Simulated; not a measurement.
## Geometry relaxation, with input and output: C$_{5}$H$_{8}$AlClO$_{3}$ (part 1 of 2)

System: C$_{5}$H$_{8}$AlClO$_{3}$.
Method: RKS PBE0-D4/def2-TZVP.

The geometry: PBE-D4/def2-SVP start. Figures and captions count atoms from 1; the log counts them from 0 in places.

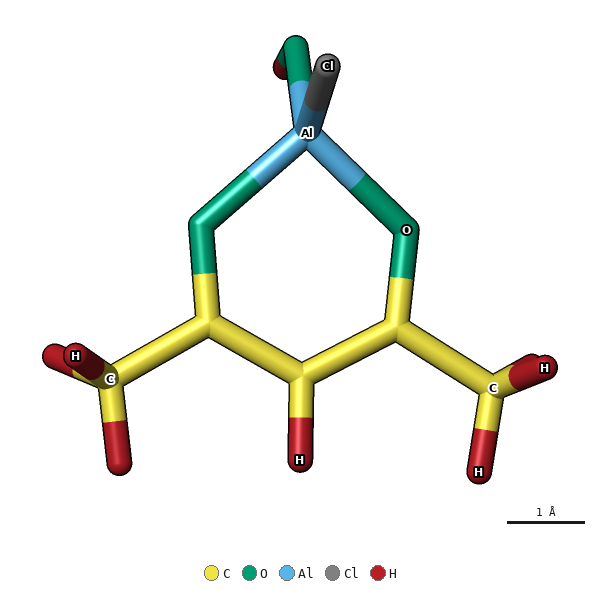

Figure 1. The structure as given in the input (stick view, seen at a tilt). Sticks mark near contacts.

### Summary

```csv
quantity,value
outcome,converged
total energy,−30568.3189 eV
mean-field energy,−30567.8637 eV
dispersion energy,−0.4552 eV
SCF solution under orbital rotations,stable
largest force (length of the vector) at the end,0.004 eV/Å
dipole moment,7.27 D
hardware,"4 CPU threads and a GPU, shared host"
wall time,22 s (CPU time 40 s)
peak memory,1.1 GiB
```

### The input
```yaml
crystal:
  periodic: [false, false, false]
  atoms:
    - {symbol: C, position_ang: [2.093132, -1.228089, -1.313518]}
    - {symbol: C, position_ang: [1.083588, -0.511057, -0.463588]}
    - {symbol: C, position_ang: [-0.216995, -0.249441, -0.946554]}
    - {symbol: C, position_ang: [-1.213370, 0.397444, -0.183695]}
    - {symbol: C, position_ang: [-2.588697, 0.623756, -0.742985]}
    - {symbol: O, position_ang: [-1.025839, 0.830484, 1.019380]}
    - {symbol: Al, position_ang: [0.570248, 0.847741, 1.952108]}
    - {symbol: O, position_ang: [0.470301, 0.116401, 3.499281]}
    - {symbol: Cl, position_ang: [1.346573, 2.821095, 1.930967]}
    - {symbol: O, position_ang: [1.494019, -0.165054, 0.712077]}
    - {symbol: H, position_ang: [2.961177, -0.557093, -1.484025]}
    - {symbol: H, position_ang: [1.682538, -1.552834, -2.286346]}
    - {symbol: H, position_ang: [2.482463, -2.105850, -0.757737]}
    - {symbol: H, position_ang: [-0.472305, -0.583389, -1.960092]}
    - {symbol: H, position_ang: [-2.725328, 0.174155, -1.743117]}
    - {symbol: H, position_ang: [-3.342691, 0.214732, -0.039003]}
    - {symbol: H, position_ang: [-2.776941, 1.716983, -0.801129]}
    - {symbol: H, position_ang: [0.140529, -0.778683, 3.659777]}
basis:
  gaussian: {orbitals: def2-TZVP}
hamiltonian: {xc: pbe0, dispersion: d4}
relax: {f_tol: 0.005, max_steps: 150}
```

Run as:
```bash
dft run in.yaml --threads 4 --pin off --events-out ev --progress --plain --max-ram 66560MiB --backend cuda --devices 0, --max-vram 37GiB
```

### The program's output
```
Functional definition: PBE0
  name "PBE0"
  cite "Adamo & Barone, J. Chem. Phys. 110, 6158 (1999) doi:10.1063/1.478522"
  cite "Perdew, Burke & Ernzerhof, Phys. Rev. Lett. 77, 3865 (1996) doi:10.1103/PhysRevLett.77.3865"
  parent pbe
  parameter a = 0.25
  parameter kappa = 0.804
  parameter beta = 0.06672455060314922
  exchange = (1 - a)*pbe_x(kappa = kappa, mu = beta*pi^2/3) + a*exact_x
  correlation = pbe_c(beta = beta)
2252 factors; their error is unknown
mean field evaluation 1: about -30551.9241 eV, gradient 9.3e1 eV
mean field evaluation 2: about -30538.8213 eV, gradient 1.3e2 eV
mean field evaluation 4: about -30567.6617 eV, gradient 4.2e0 eV
mean field evaluation 8: about -30567.7051 eV, gradient 1.9e-1 eV
mean field evaluation 16: about -30567.7603 eV, gradient 4.7e-4 eV
mean field -30567.76031245 eV, -1123.3444719106 hartree, gradient 4.8e-5 eV, S^2 0.000000; 0 other end points of the search recorded, 0 dependent functions left out
the calculation of the forces begins
reference -30567.76035558 eV, -1123.3444734956 hartree; 46, 46 occupied and 324, 324 virtual orbitals, 2252 factors
relax step   1: F+E_penalty+E_count = -30568.20648051 eV  Δ(F+E_penalty+E_count) = +0.000e0 eV  max|allowed force component| = 6.545e-1 eV/Å  Δτ_max = 0.0000 Å  (32 SCF iters, accepted)
these checks for a lower state are left out or cut short: starts, cluster_reference, orbital_swaps, neighbouring_geometries, increment
2252 factors; their error is unknown
mean field -30567.85216605 eV, -1123.3478474680 hartree, gradient 1.3e-5 eV, S^2 0.000000; 0 other end points of the search recorded, 0 dependent functions left out
[... from here on the field's lines of each further geometry are left out, up to the last ...]
relax step   2: F+E_penalty+E_count = -30568.30333446 eV  Δ(F+E_penalty+E_count) = -9.685e-2 eV  max|allowed force component| = 2.763e-1 eV/Å  Δτ_max = 0.0376 Å  (33 SCF iters, accepted)
relax step   3: F+E_penalty+E_count = -30568.31764903 eV  Δ(F+E_penalty+E_count) = -1.431e-2 eV  max|allowed force component| = 7.045e-2 eV/Å  Δτ_max = 0.0254 Å  (35 SCF iters, accepted)
relax step   4: F+E_penalty+E_count = -30568.31806284 eV  Δ(F+E_penalty+E_count) = -4.138e-4 eV  max|allowed force component| = 6.519e-2 eV/Å  Δτ_max = 0.0069 Å  (35 SCF iters, accepted)
relax step   5: F+E_penalty+E_count = -30568.31827085 eV  Δ(F+E_penalty+E_count) = -2.080e-4 eV  max|allowed force component| = 1.721e-2 eV/Å  Δτ_max = 0.0053 Å  (35 SCF iters, accepted)
relax step   6: F+E_penalty+E_count = -30568.31837747 eV  Δ(F+E_penalty+E_count) = -1.066e-4 eV  max|allowed force component| = 1.514e-2 eV/Å  Δτ_max = 0.0076 Å  (35 SCF iters, accepted)
relax step   7: F+E_penalty+E_count = -30568.31856824 eV  Δ(F+E_penalty+E_count) = -1.908e-4 eV  max|allowed force component| = 3.226e-2 eV/Å  Δτ_max = 0.0213 Å  (34 SCF iters, accepted)
relax step   8: F+E_penalty+E_count = -30568.31869074 eV  Δ(F+E_penalty+E_count) = -1.225e-4 eV  max|allowed force component| = 2.678e-2 eV/Å  Δτ_max = 0.0165 Å  (34 SCF iters, accepted)
relax step   9: F+E_penalty+E_count = -30568.31879226 eV  Δ(F+E_penalty+E_count) = -1.015e-4 eV  max|allowed force component| = 1.255e-2 eV/Å  Δτ_max = 0.0182 Å  (34 SCF iters, accepted)
relax step  10: F+E_penalty+E_count = -30568.31881522 eV  Δ(F+E_penalty+E_count) = -2.296e-5 eV  max|allowed force component| = 1.584e-2 eV/Å  Δτ_max = 0.0050 Å  (35 SCF iters, accepted)
the calculation of the forces begins
reference -30567.86369980 eV, -1123.3482713256 hartree; 46, 46 occupied and 324, 324 virtual orbitals, 2252 factors
relax step  11: F+E_penalty+E_count = -30568.31882816 eV  Δ(F+E_penalty+E_count) = -1.295e-5 eV  max|allowed force component| = 3.527e-3 eV/Å  Δτ_max = 0.0028 Å  (35 SCF iters, accepted)
2252 factors; their error is unknown
mean field evaluation 96: about -30567.8637 eV, gradient 1.3e-5 eV
```

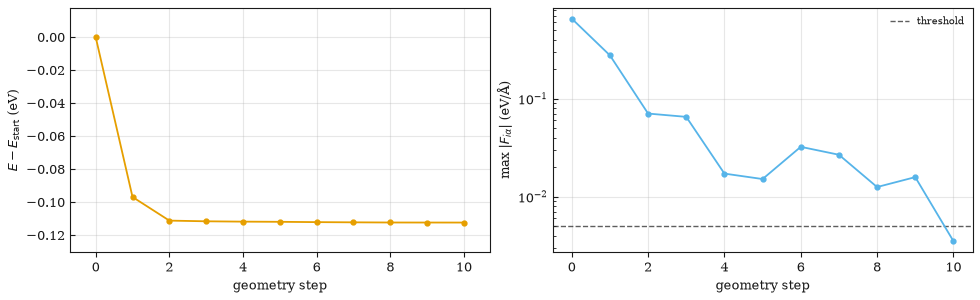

Figure 2. Progress of the relaxation, step by step (the first geometry is step 0 here and step 1 in the log).

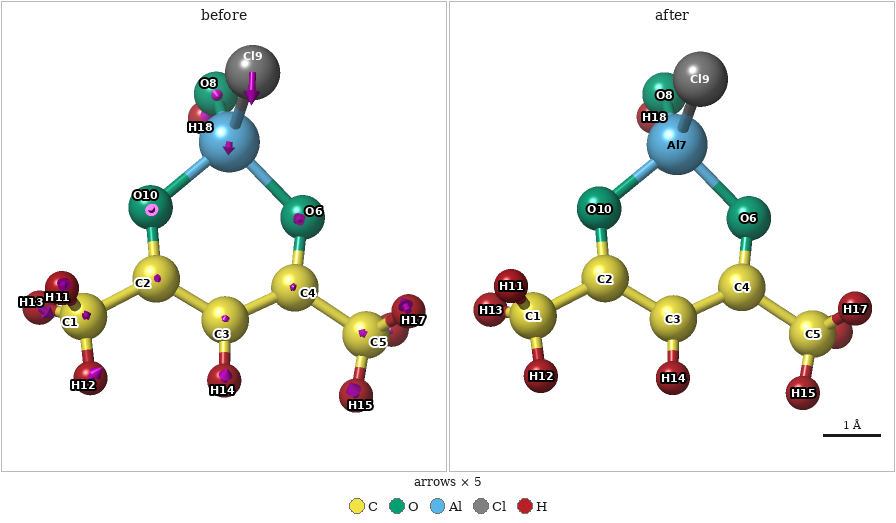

Figure 3. Before (left) and after (right) the relaxation, at one scale (ball-and-stick view, seen at a tilt). The pink arrows give the displacements, magnified 5 times. The atom that moves furthest after the best rigid fit is Cl9 (0.12 Å). Largest moves by element: Cl 0.12 Å, H 0.08 Å, O 0.06 Å, Al 0.05 Å, C 0.03 Å. Among the contacts that change: Al7–O10 1.848 → 1.811 Å, Al7–O8 1.714 → 1.693 Å, C3–H14 1.097 → 1.080 Å, C2–C3 1.412 → 1.395 Å. Over 10 geometry steps the energy falls by 0.112 eV. Largest force component: 0.65 eV/Å at the start, 0.0035 eV/Å at the end. (Atoms are counted from 1 in the order of the input.)

```
mean field -30567.86365717 eV, -1123.3482697590 hartree, gradient 1.3e-5 eV, S^2 0.000000; 1 other end points of the search recorded, 0 dependent functions left out
the calculation of the forces begins
reference -30567.86369980 eV, -1123.3482713256 hartree; 46, 46 occupied and 324, 324 virtual orbitals, 2252 factors
Total energy: -30568.31887079 eV, -1123.3649985510 hartree
Atom 0 at     2.069800    -1.215318    -1.296243 Å, force     0.000673    -0.000918    -0.000686 eV/Å
Atom 1 at     1.066448    -0.511257    -0.450348 Å, force     0.002459     0.000990    -0.001018 eV/Å
Atom 2 at    -0.208414    -0.229975    -0.940589 Å, force    -0.000475    -0.000374     0.000313 eV/Å
Atom 3 at    -1.198023     0.385163    -0.174400 Å, force    -0.002235    -0.001678    -0.000283 eV/Å
Atom 4 at    -2.559286     0.617160    -0.732154 Å, force    -0.002131     0.001815    -0.001454 eV/Å
Atom 5 at    -1.022078     0.776652     1.027517 Å, force     0.002434     0.001102    -0.000429 eV/Å
Atom 6 at     0.555380     0.820050     1.916440 Å, force     0.000048    -0.001217    -0.000408 eV/Å
Atom 7 at     0.476536     0.143319     3.465847 Å, force    -0.000188    -0.000984     0.002996 eV/Å
Atom 8 at     1.320693     2.782529     1.820812 Å, force    -0.000467     0.000005    -0.000342 eV/Å
Atom 9 at     1.456756    -0.204286     0.725362 Å, force    -0.002096     0.000455    -0.000658 eV/Å
Atom 10 at     2.938767    -0.564673    -1.424990 Å, force    -0.001593    -0.001154     0.000594 eV/Å
Atom 11 at     1.672506    -1.491169    -2.270980 Å, force     0.000649     0.000453     0.001774 eV/Å
Atom 12 at     2.416984    -2.108332    -0.771158 Å, force    -0.000594     0.001193    -0.000904 eV/Å
Atom 13 at    -0.449553    -0.528385    -1.950096 Å, force     0.000207     0.000399     0.000787 eV/Å
Atom 14 at    -2.668423     0.224392    -1.741094 Å, force     0.000455     0.001174     0.003120 eV/Å
Atom 15 at    -3.299404     0.157268    -0.072999 Å, force     0.002229     0.000890    -0.001883 eV/Å
Atom 16 at    -2.759426     1.691925    -0.733395 Å, force     0.000406    -0.003527     0.000400 eV/Å
Atom 17 at     0.153138    -0.733761     3.654268 Å, force     0.000218     0.001377    -0.001919 eV/Å
Dipole moment:    -0.492687    -0.903037    -1.110251 e Å
```

### Trajectory as extended XYZ (Å, eV, eV/Å), 11 frames, from step=1 to step=11
```
18
Properties=species:S:1:pos:R:3:forces:R:3 step=1 energy=-30568.20648
C     2.0931   -1.2281   -1.3135    0.1904  -0.0737  -0.0333
C     1.0836   -0.5111   -0.4636   -0.1985   0.2961   0.4616
C    -0.2170   -0.2494   -0.9466    0.0250   0.0129   0.1235
C    -1.2134    0.3974   -0.1837    0.4289   0.0302   0.3893
C    -2.5887    0.6238   -0.7430   -0.1976   0.0897   0.0087
O    -1.0258    0.8305    1.0194    0.2538  -0.3345  -0.6545
Al    0.5702    0.8477    1.9521   -0.1689  -0.3550  -0.2254
O     0.4703    0.1164    3.4993   -0.1889  -0.3683  -0.3780
Cl    1.3466    2.8211    1.9310   -0.0984  -0.2492  -0.0007
O     1.4940   -0.1651    0.7121   -0.5425  -0.0280  -0.5595
H     2.9612   -0.5571   -1.4840   -0.4549  -0.2972   0.0849
H     1.6825   -1.5528   -2.2863    0.1682   0.1776   0.4973
H     2.4825   -2.1059   -0.7577   -0.2304   0.4252  -0.2610
H    -0.4723   -0.5834   -1.9601    0.1366   0.1813   0.5460
H    -2.7253    0.1742   -1.7431    0.1076   0.2136   0.5097
H    -3.3427    0.2147   -0.0390    0.4035   0.1721  -0.3495
H    -2.7769    1.7170   -0.8011    0.1341  -0.5442   0.0214
H     0.1405   -0.7787    3.6598    0.2320   0.6512  -0.1808
18
Properties=species:S:1:pos:R:3:forces:R:3 step=2 energy=-30568.30333
C     2.0748   -1.2185   -1.3031    0.0512  -0.0154  -0.0236
C     1.0746   -0.5039   -0.4564   -0.0408   0.0503   0.1458
C    -0.2140   -0.2455   -0.9352    0.0069   0.0090   0.0126
C    -1.2013    0.3942   -0.1783    0.0991   0.0185   0.1199
C    -2.5671    0.6177   -0.7375   -0.0566   0.0208  -0.0088
O    -1.0207    0.8219    1.0146    0.2505  -0.0985  -0.0780
Al    0.5655    0.8416    1.9328   -0.1262  -0.2763  -0.1309
O     0.4662    0.1147    3.4705   -0.0327  -0.0116  -0.2380
Cl    1.3367    2.8025    1.9105   -0.0142  -0.0327  -0.0083
O     1.4838   -0.1671    0.7089   -0.2573   0.1069  -0.0197
H     2.9325   -0.5542   -1.4727   -0.1293  -0.0915   0.0234
H     1.6606   -1.5337   -2.2637    0.0568   0.0451   0.1332
H     2.4531   -2.0908   -0.7554   -0.0655   0.1263  -0.0777
H    -0.4658   -0.5735   -1.9379    0.0379   0.0515   0.1512
H    -2.6916    0.1731   -1.7278    0.0190   0.0629   0.1393
H    -3.3120    0.2051   -0.0456    0.1153   0.0529  -0.1040
H    -2.7519    1.6987   -0.7949    0.0358  -0.1608   0.0074
H     0.1388   -0.7712    3.6229    0.0501   0.1426  -0.0439
```

Hardware: one NVIDIA H100 GPU, with 4 threads of AMD EPYC 7R13. The machine and GPU were shared, and the program was a development build.
